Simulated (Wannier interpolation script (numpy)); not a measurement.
# Spin Hall conductivity of Hf by two programs

Hafnium (Hf) in the hexagonal space group P6₃/mmc; a = 3.197 Å and c = 5.058 Å. The same cell went through two programs with PBEsol and spin–orbit coupling: the unnamed code with PAW potentials and a cutoff of 420 eV, Quantum ESPRESSO with norm-conserving potentials and 667 eV. Both sets of Wannier functions (5 × 5 × 3 k-points) were summed by one script, so the plot compares the states and their Wannier functions, not the sum. The component σ^z_xy gives the flow along x of spin along z when the field points along y; the unit is (ħ/e) S/cm, and numbers given in ħ/2e are twice as large. Here x lies along a and z along c.

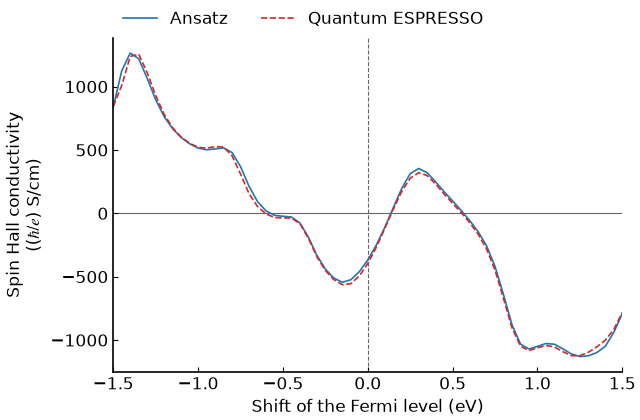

At the Fermi level the spin Hall conductivity σ^z_xy is −368 with the unnamed code and −396 (ħ/e) S/cm with Quantum ESPRESSO. Over the range shown the curves lie at most 116 (ħ/e) S/cm apart, at −1.45 eV, or 9 % of the largest value. What impurities add to the effect isn't part of this sum.

Values given without a source come from calculations.

Wall times in the study that this comes from, which may hold more runs than are used here (PBEsol, spin-orbit, Hf, 2 atoms), on shared hosts:

| program | run | k-mesh | cutoff | hardware | wall time |
| --- | --- | --- | --- | --- | --- |
| Wannier interpolation script | sums over meshes up to 75×75×45 | 5×5×3 | 420 eV | 2 threads of Arm Neoverse V2 | 66 s |
| Quantum ESPRESSO's pw.x | SCF | 8×8×4 | 666.7 eV | 2 MPI ranks of Arm Neoverse V2 | 45 s |
| Quantum ESPRESSO's pw.x | states at fixed density | 5×5×3 | 666.7 eV | 2 MPI ranks of Arm Neoverse V2 | 3.5 min |
| Wannier interpolation script | sums over meshes up to 75×75×45 | 5×5×3 | 666.7 eV | 2 threads of Arm Neoverse V2 | 47 s |

Each time is that of one step. Some steps read the files of earlier runs, which need not all be listed here.
